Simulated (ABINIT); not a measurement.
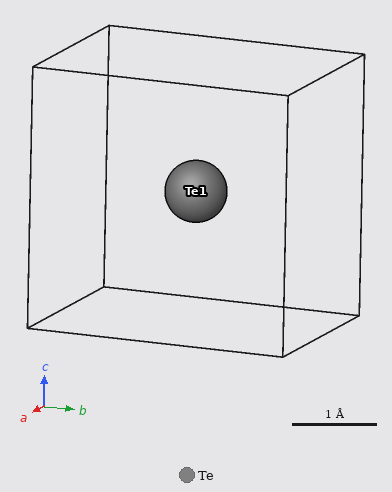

Figure 1. The structure as given in the input (ball-and-stick view of the cell of the calculation, seen slightly off an axis; atoms are numbered from 1 in the order of the input). An atom can appear more than once, as a periodic image. Near neighbours in the periodic cell (some may lie outside the picture): Te has 6 Te at 3.15 Å.

## Te: geometry relaxation (part 1 of 3)

Te (R-3m, 1 atom in the cell), computed with Kohn-Sham DFT of a periodic cell, PBEsol, PseudoDojo NC SR PBEsol v0.4.1 standard, no spin polarisation (ABINIT 10.8.3).

The structure derives from a Materials Project entry.

### The input
```
pp_dirpath "./"
pseudos "Te.upf"

acell 3*1.0
rprim
     4.3575276773     2.5158197775     3.1954393898
    -4.3575276773     2.5158197775     3.1954393898
     0.0000000000    -5.0316395550     3.1954393898
ntypat 1
znucl 52
natom 1
typat 1
chkprim 0
chksymtnons 0
tolsym 1.0e-6
xred
            1/2            1/2            1/2

ecut 40.0
ecutsm 0.5

kptopt 1
ngkpt 7 7 7
nshiftk 1
shiftk 0.0 0.0 0.0

ixc -116133

nband 12
occopt 3
tsmear 0.05 eV

nstep 80
tolvrs 1.0e-12

iomode 3
prteig 0
prtebands 0
prtwf 0
prtden 0

ionmov 2
optcell 2
ntime 50
tolmxf 2.0e-5
dilatmx 1.08
```

Hardware: 4 threads of Arm Neoverse V1, 24 GiB of memory available, shared host.

Launched with:
```bash
mpirun --bind-to none -np 4 abinit run.abi > log 2>&1
```

### Log
```
.Version 10.8.3 of ABINIT
 Symmetries : space group R-3 m (#166); Bravais hR (rhombohedral)
================================================================================
 Values of the parameters that define the memory need of the present run
     intxc =       0    ionmov =       2      iscf =       7    lmnmax =       6
     lnmax =       6     mgfft =      40  mpssoang =       3    mqgrid =    3001
     natom =       1  nloc_mem =       1    nspden =       1   nspinor =       1
    nsppol =       1      nsym =      12    n1xccc =    2501    ntypat =       1
    occopt =       3   xclevel =       2
       mpw =        3238          nfft =       64000          nkpt =          44
================================================================================
================================================================================

--------------------------------------------------------------------------------
------------- Echo of variables that govern the present computation ------------
--------------------------------------------------------------------------------
 -outvars: echo values of preprocessed input variables --------
            acell      1.0000000000E+00  1.0000000000E+00  1.0000000000E+00 Bohr
              amu      1.27600000E+02
          chkprim           0
      chksymtnons           0
          dilatmx      1.08000000E+00
             ecut      4.00000000E+01 Hartree
           ecutsm      5.00000000E-01 Hartree
           ionmov           2
              ixc     -116133
         kptrlatt        7    0    0      0    7    0      0    0    7
          kptrlen      4.17238930E+01
            natom           1
            nband          12
            ngfft          40      40      40
             nkpt          44
            nstep          80
             nsym          12
            ntime          50
           ntypat           1
           occopt           3
          optcell           2
           prtden           0
        prtebands           0
           prteig           0
            prtwf           0
            rprim      4.3575276773E+00  2.5158197775E+00  3.1954393898E+00
                      -4.3575276773E+00  2.5158197775E+00  3.1954393898E+00
                       0.0000000000E+00 -5.0316395550E+00  3.1954393898E+00
          spgroup         166
           tolmxf      2.00000000E-05
           tolsym      1.00000000E-06
           tolvrs      1.00000000E-12
           tsmear      1.83746611E-03 Hartree
            typat      1
           xangst      2.1004919911E-17 -6.0609311126E-17  2.5364305541E+00
            xcart      3.9693545928E-17 -1.1453499871E-16  4.7931590847E+00
             xred      5.0000000000E-01  5.0000000000E-01  5.0000000000E-01
            znucl       52.00000

================================================================================

 chkinp: Checking input parameters for consistency.

================================================================================
== DATASET  1 ==================================================================

--- !DatasetInfo
iteration_state: {dtset: 1, }
dimensions: {natom: 1, nkpt: 44, mband: 12, nsppol: 1, nspinor: 1, nspden: 1, mpw: 3238, }
cutoff_energies: {ecut:  40.0, pawecutdg:  -1.0, }
electrons: {nelect:   1.60000000E+01, charge:   0.00000000E+00, occopt:   3.00000000E+00, tsmear:   1.83746611E-03, }
meta: {optdriver: 0, ionmov: 2, optcell: 2, iscf: 7, paral_kgb: 0, }
...

 Real(R)+Recip(G) space primitive vectors, cartesian coordinates (Bohr,Bohr^-1):
 R(1)=  4.3575277  2.5158198  3.1954394  G(1)=  0.1147440  0.0662475  0.1043153
 R(2)= -4.3575277  2.5158198  3.1954394  G(2)= -0.1147440  0.0662475  0.1043153
 R(3)=  0.0000000 -5.0316396  3.1954394  G(3)=  0.0000000 -0.1324949  0.1043153
 Unit cell volume ucvol=  2.1018490E+02 bohr^3
 Angles (23,13,12)=  9.39507615E+01  9.39507615E+01  9.39507615E+01 degrees

 getcut: wavevector=  0.0000  0.0000  0.0000  ngfft=  40  40  40
         ecut(hartree)=     46.656   => boxcut(ratio)=   2.18335

--- Pseudopotential description ------------------------------------------------
- pspini: atom type   1  psp file is ./Te.upf
  52.00000  16.00000  180301                  znucl, zion, pspdat
12 -116133 2 -1 1294                          pspcod,pspxc,lmax,lloc,mmax
     nproj     2     2     2

   5.89228728E+02                                ecore*ucvol(ha*bohr**3)
--------------------------------------------------------------------------------

================================================================================

=== [ionmov= 2] Broyden-Fletcher-Goldfarb-Shanno method (forces)
================================================================================

--- Iteration: ( 1/50) Internal Cycle: (1/1)
--------------------------------------------------------------------------------

---SELF-CONSISTENT-FIELD CONVERGENCE--------------------------------------------

--- !BeginCycle
iteration_state: {dtset: 1, itime: 1, icycle: 1, }
solver: {iscf: 7, nstep: 80, nline: 4, wfoptalg: 0, }
tolerances: {tolvrs: 1.00E-12, }
...

     iter   Etot(hartree)      deltaE(h)  residm     vres2
 ETOT  1  -104.64727665176    -1.046E+02 1.363E-01 3.514E-01
 ETOT  2  -104.67709009162    -2.981E-02 5.366E-03 8.161E-01
 ETOT  3  -104.67718914935    -9.906E-05 1.069E-03 2.253E-01
 ETOT  4  -104.67722435524    -3.521E-05 8.566E-04 6.621E-04
 ETOT  5  -104.67722444456    -8.932E-08 3.633E-04 3.941E-06
 ETOT  6  -104.67722444470    -1.339E-10 1.886E-04 5.996E-08
 ETOT  7  -104.67722444470    -2.174E-12 1.659E-04 1.044E-08
 ETOT  8  -104.67722444470    -3.354E-12 6.135E-05 2.358E-11
 ETOT  9  -104.67722444470     2.416E-13 6.641E-05 9.414E-14

 At SCF step    9       vres2   =  9.41E-14 < tolvrs=  1.00E-12 =>converged.

 Cartesian components of stress tensor (hartree/bohr^3)
  sigma(1 1)=  1.82072443E-05  sigma(3 2)=  0.00000000E+00
  sigma(2 2)=  1.82072442E-05  sigma(3 1)=  0.00000000E+00
  sigma(3 3)= -3.45012039E-06  sigma(2 1)=  0.00000000E+00

--- !ResultsGS
iteration_state: {dtset: 1, itime: 1, icycle: 1, }
comment   : Summary of ground state results
lattice_vectors:
- [  4.3575277,   2.5158198,   3.1954394, ]
- [ -4.3575277,   2.5158198,   3.1954394, ]
- [  0.0000000,  -5.0316396,   3.1954394, ]
lattice_lengths: [   5.96056,    5.96056,    5.96056, ]
lattice_angles: [ 93.951,  93.951,  93.951, ] # degrees, (23, 13, 12)
lattice_volume:   2.1018490E+02
convergence: {deltae:  2.416E-13, res2:  9.414E-14, residm:  6.641E-05, diffor: null, }
etotal    :  -1.04677224E+02
entropy   :   0.00000000E+00
fermie    :   2.08384364E-01
cartesian_stress_tensor: # hartree/bohr^3
- [  1.82072443E-05,   0.00000000E+00,   0.00000000E+00, ]
- [  0.00000000E+00,   1.82072442E-05,   0.00000000E+00, ]
- [  0.00000000E+00,   0.00000000E+00,  -3.45012039E-06, ]
pressure_GPa:  -3.2328E-01
xred      :
- [  5.0000E-01,   5.0000E-01,   5.0000E-01, Te]
cartesian_forces: # hartree/bohr
- [ -0.00000000E+00,  -0.00000000E+00,  -0.00000000E+00, ]
force_length_stats: {min:   0.00000000E+00, max:   0.00000000E+00, mean:   0.00000000E+00, }
...

 Integrated electronic density in atomic spheres:
 ------------------------------------------------
 Atom  Sphere_radius  Integrated_density
    1        2.00000         11.90784917

---OUTPUT-----------------------------------------------------------------------

 Cartesian coordinates (xcart) [bohr]
  3.96935459279213E-17 -1.14534998707505E-16  4.79315908470000E+00
 Reduced coordinates (xred)
  5.00000000000000E-01  5.00000000000000E-01  5.00000000000000E-01
 Cartesian forces (fcart) [Ha/bohr]; max,rms= 0.00000E+00 0.00000E+00 (free atoms)
 -0.00000000000000E+00 -0.00000000000000E+00 -0.00000000000000E+00
 Gradient of E wrt nuclear positions in reduced coordinates (gred)
  0.00000000000000E+00 -0.00000000000000E+00 -0.00000000000000E+00
 Scale of Primitive Cell (acell) [bohr]
  1.00000000000000E+00  1.00000000000000E+00  1.00000000000000E+00
 Real space primitive translations (rprimd) [bohr]
  4.35752767730000E+00  2.51581977750000E+00  3.19543938980000E+00
 -4.35752767730000E+00  2.51581977750000E+00  3.19543938980000E+00
  0.00000000000000E+00 -5.03163955500000E+00  3.19543938980000E+00
 Unitary Cell Volume (ucvol) [Bohr^3]=  2.10184901687055E+02
 Angles (23,13,12)= [degrees]
  9.39507614592311E+01  9.39507614592311E+01  9.39507614590049E+01
 Lengths [Bohr]
  5.96055614059469E+00  5.96055614059469E+00  5.96055614060685E+00
 Stress tensor in cartesian coordinates (strten) [Ha/bohr^3]
  1.82072443424032E-05  0.00000000000000E+00  0.00000000000000E+00
  0.00000000000000E+00  1.82072442404708E-05  0.00000000000000E+00
  0.00000000000000E+00  0.00000000000000E+00 -3.45012039244808E-06
 Total energy (etotal) [Ha]= -1.04677224444702E+02

--- Iteration: ( 2/50) Internal Cycle: (1/1)
--------------------------------------------------------------------------------

---SELF-CONSISTENT-FIELD CONVERGENCE--------------------------------------------

--- !BeginCycle
iteration_state: {dtset: 1, itime: 2, icycle: 1, }
solver: {iscf: 7, nstep: 80, nline: 4, wfoptalg: 0, }
tolerances: {tolvrs: 1.00E-12, }
...

     iter   Etot(hartree)      deltaE(h)  residm     vres2
 ETOT  1  -104.67721783008    -1.047E+02 2.147E-03 1.337E-01
 ETOT  2  -104.67722817901    -1.035E-05 3.095E-04 3.098E-03
 ETOT  3  -104.67722843102    -2.520E-07 6.841E-05 4.257E-04
 ETOT  4  -104.67722845506    -2.404E-08 1.263E-04 1.294E-05
 ETOT  5  -104.67722845587    -8.142E-10 4.028E-05 1.936E-07
 ETOT  6  -104.67722845588    -3.766E-12 4.857E-05 2.480E-09
 ETOT  7  -104.67722845588    -3.283E-12 3.802E-05 3.275E-11
 ETOT  8  -104.67722845588     6.963E-13 1.782E-05 2.037E-13

 At SCF step    8       vres2   =  2.04E-13 < tolvrs=  1.00E-12 =>converged.

 Cartesian components of stress tensor (hartree/bohr^3)
  sigma(1 1)=  1.59354069E-05  sigma(3 2)=  0.00000000E+00
  sigma(2 2)=  1.59354068E-05  sigma(3 1)=  0.00000000E+00
  sigma(3 3)= -5.14957258E-06  sigma(2 1)=  0.00000000E+00

--- !ResultsGS
iteration_state: {dtset: 1, itime: 2, icycle: 1, }
comment   : Summary of ground state results
lattice_vectors:
- [  4.3551475,   2.5144456,   3.1957701, ]
- [ -4.3551475,   2.5144456,   3.1957701, ]
- [  0.0000000,  -5.0288912,   3.1957701, ]
lattice_lengths: [   5.95841,    5.95841,    5.95841, ]
lattice_angles: [ 93.928,  93.928,  93.928, ] # degrees, (23, 13, 12)
lattice_volume:   2.0997708E+02
convergence: {deltae:  6.963E-13, res2:  2.037E-13, residm:  1.782E-05, diffor: null, }
etotal    :  -1.04677228E+02
entropy   :   0.00000000E+00
fermie    :   2.08809110E-01
cartesian_stress_tensor: # hartree/bohr^3
- [  1.59354069E-05,   0.00000000E+00,   0.00000000E+00, ]
- [  0.00000000E+00,   1.59354068E-05,   0.00000000E+00, ]
- [  0.00000000E+00,   0.00000000E+00,  -5.14957258E-06, ]
pressure_GPa:  -2.6206E-01
xred      :
- [  5.0000E-01,   5.0000E-01,   5.0000E-01, Te]
cartesian_forces: # hartree/bohr
- [ -0.00000000E+00,  -0.00000000E+00,  -0.00000000E+00, ]
force_length_stats: {min:   0.00000000E+00, max:   0.00000000E+00, mean:   0.00000000E+00, }
...

 Integrated electronic density in atomic spheres:
 ------------------------------------------------
 Atom  Sphere_radius  Integrated_density
    1        2.00000         11.90567192

---OUTPUT-----------------------------------------------------------------------

 Cartesian coordinates (xcart) [bohr]
 -4.04659914446694E-16 -1.14229868484536E-16  4.79365519397707E+00
 Reduced coordinates (xred)
  5.00000000000000E-01  5.00000000000000E-01  5.00000000000000E-01
 Cartesian forces (fcart) [Ha/bohr]; max,rms= 0.00000E+00 0.00000E+00 (free atoms)
 -0.00000000000000E+00 -0.00000000000000E+00 -0.00000000000000E+00
 Gradient of E wrt nuclear positions in reduced coordinates (gred)
  0.00000000000000E+00 -0.00000000000000E+00 -0.00000000000000E+00
 Scale of Primitive Cell (acell) [bohr]
  5.95841365488939E+00  5.95841365488939E+00  5.95841365490153E+00
 Real space primitive translations (rprimd) [bohr]
  4.35514752017218E+00  2.51444559314154E+00  3.19577012931805E+00
 -4.35514752017218E+00  2.51444559314154E+00  3.19577012931805E+00
  0.00000000000000E+00 -5.02889118628307E+00  3.19577012931805E+00
 Unitary Cell Volume (ucvol) [Bohr^3]=  2.09977082262499E+02
 Angles (23,13,12)= [degrees]
  9.39278238982890E+01  9.39278238982891E+01  9.39278238980629E+01
 Lengths [Bohr]
  5.95841365488939E+00  5.95841365488939E+00  5.95841365490153E+00
 Stress tensor in cartesian coordinates (strten) [Ha/bohr^3]
  1.59354069082396E-05  0.00000000000000E+00  0.00000000000000E+00
  0.00000000000000E+00  1.59354068061269E-05  0.00000000000000E+00
  0.00000000000000E+00  0.00000000000000E+00 -5.14957258314179E-06
 Total energy (etotal) [Ha]= -1.04677228455879E+02

 Difference of energy with previous step (new-old):
           Absolute (Ha)=-4.01118E-06
           Relative     =-3.83195E-08

--- Iteration: ( 3/50) Internal Cycle: (1/1)
--------------------------------------------------------------------------------

---SELF-CONSISTENT-FIELD CONVERGENCE--------------------------------------------

--- !BeginCycle
iteration_state: {dtset: 1, itime: 3, icycle: 1, }
solver: {iscf: 7, nstep: 80, nline: 4, wfoptalg: 0, }
tolerances: {tolvrs: 1.00E-12, }
...

     iter   Etot(hartree)      deltaE(h)  residm     vres2
 ETOT  1  -104.67662528709    -1.047E+02 4.276E-01 7.734E+00
 ETOT  2  -104.67722865868    -6.034E-04 2.062E-02 1.796E-01
 ETOT  3  -104.67724323113    -1.457E-05 1.217E-02 2.471E-02
 ETOT  4  -104.67724461182    -1.381E-06 6.133E-02 7.360E-04
 ETOT  5  -104.67724465848    -4.666E-08 2.039E-02 1.182E-05
 ETOT  6  -104.67724465896    -4.791E-10 7.141E-02 1.608E-07
 ETOT  7  -104.67724465897    -1.087E-11 2.013E-02 1.920E-09
 ETOT  8  -104.67724465897     9.237E-13 6.171E-02 1.096E-11
 ETOT  9  -104.67724465896     3.354E-12 1.713E-02 1.261E-13

 At SCF step    9       vres2   =  1.26E-13 < tolvrs=  1.00E-12 =>converged.

 Cartesian components of stress tensor (hartree/bohr^3)
  sigma(1 1)= -2.33211383E-06  sigma(3 2)=  0.00000000E+00
  sigma(2 2)= -2.33211393E-06  sigma(3 1)=  0.00000000E+00
  sigma(3 3)= -1.77203608E-05  sigma(2 1)=  0.00000000E+00

--- !ResultsGS
iteration_state: {dtset: 1, itime: 3, icycle: 1, }
comment   : Summary of ground state results
lattice_vectors:
- [  4.3358228,   2.5032885,   3.2002328, ]
- [ -4.3358228,   2.5032885,   3.2002328, ]
- [  0.0000000,  -5.0065770,   3.2002328, ]
lattice_lengths: [   5.94199,    5.94199,    5.94199, ]
lattice_angles: [ 93.721,  93.721,  93.721, ] # degrees, (23, 13, 12)
lattice_volume:   2.0840842E+02
convergence: {deltae:  3.354E-12, res2:  1.261E-13, residm:  1.713E-02, diffor: null, }
etotal    :  -1.04677245E+02
entropy   :   0.00000000E+00
fermie    :   2.11954551E-01
cartesian_stress_tensor: # hartree/bohr^3
- [ -2.33211383E-06,   0.00000000E+00,   0.00000000E+00, ]
- [  0.00000000E+00,  -2.33211393E-06,   0.00000000E+00, ]
- [  0.00000000E+00,   0.00000000E+00,  -1.77203608E-05, ]
pressure_GPa:   2.1953E-01
xred      :
- [  5.0000E-01,   5.0000E-01,   5.0000E-01, Te]
cartesian_forces: # hartree/bohr
- [ -0.00000000E+00,  -0.00000000E+00,  -0.00000000E+00, ]
force_length_stats: {min:   0.00000000E+00, max:   0.00000000E+00, mean:   0.00000000E+00, }
...

 Integrated electronic density in atomic spheres:
 ------------------------------------------------
 Atom  Sphere_radius  Integrated_density
    1        2.00000         11.90647160

---OUTPUT-----------------------------------------------------------------------

 Cartesian coordinates (xcart) [bohr]
  3.72838235433721E-17 -5.55841700822774E-16  4.80034923494002E+00
 Reduced coordinates (xred)
  5.00000000000000E-01  5.00000000000000E-01  5.00000000000000E-01
 Cartesian forces (fcart) [Ha/bohr]; max,rms= 0.00000E+00 0.00000E+00 (free atoms)
 -0.00000000000000E+00 -0.00000000000000E+00 -0.00000000000000E+00
 Gradient of E wrt nuclear positions in reduced coordinates (gred)
  0.00000000000000E+00 -0.00000000000000E+00 -0.00000000000000E+00
 Scale of Primitive Cell (acell) [bohr]
  5.94199485976765E+00  5.94199485976765E+00  5.94199485977973E+00
 Real space primitive translations (rprimd) [bohr]
  4.33582282763376E+00  2.50328847670243E+00  3.20023282329334E+00
 -4.33582282763376E+00  2.50328847670243E+00  3.20023282329334E+00
  0.00000000000000E+00 -5.00657695340485E+00  3.20023282329334E+00
 Unitary Cell Volume (ucvol) [Bohr^3]=  2.08408416297798E+02
 Angles (23,13,12)= [degrees]
  9.37210664160547E+01  9.37210664160547E+01  9.37210664158289E+01
 Lengths [Bohr]
  5.94199485976765E+00  5.94199485976765E+00  5.94199485977973E+00
 Stress tensor in cartesian coordinates (strten) [Ha/bohr^3]
 -2.33211382608123E-06  0.00000000000000E+00  0.00000000000000E+00
  0.00000000000000E+00 -2.33211392959565E-06  0.00000000000000E+00
  0.00000000000000E+00  0.00000000000000E+00 -1.77203607746312E-05
 Total energy (etotal) [Ha]= -1.04677244658964E+02

 Difference of energy with previous step (new-old):
           Absolute (Ha)=-1.62031E-05
           Relative     =-1.54791E-07

--- Iteration: ( 4/50) Internal Cycle: (1/1)
```

Time and hardware: the PBEsol cell relaxation behind this took 71 s of wall time on 4 MPI ranks of Arm Neoverse V1. The machine was shared with other jobs.
